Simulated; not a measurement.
# CaV₂O₅: which moments are parallel?

CaV₂O₅, orthorhombic, space group Pmmn (No. 59). Collinear spins, PBEsol+U. Red arrows stand for moments up, blue ones for moments down; the arrows' direction in space is only a way to draw them. Other atoms are drawn small. Thin lines mark a cell that repeats in the calculation.

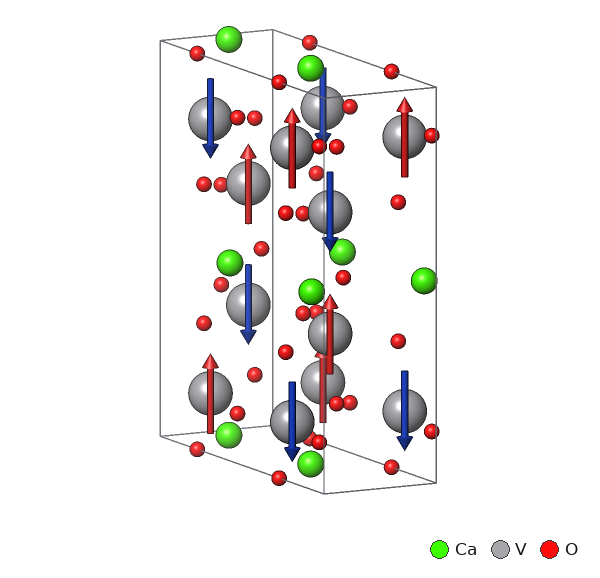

The V atoms carry 0.69 μB each, as the program attributes them to the atoms. Counted once each, as many moments point up as down, so the order is antiferromagnetic; the picture shows some atoms more than once. Seen from any one V atom, both V at 3.04 Å are antiparallel; the one V at 3.48 Å is antiparallel; both V at 3.57 Å are parallel. One run doesn't tell whether another order has a lower energy.

The run (SCF, PBEsol+U, spin-polarised, CaV2O5, 32 atoms, k-mesh 8×4×3, cutoff 420 eV) took 4.7 s on 1 × NVIDIA GB200 with 32 threads of Arm Neoverse V2, shared host.
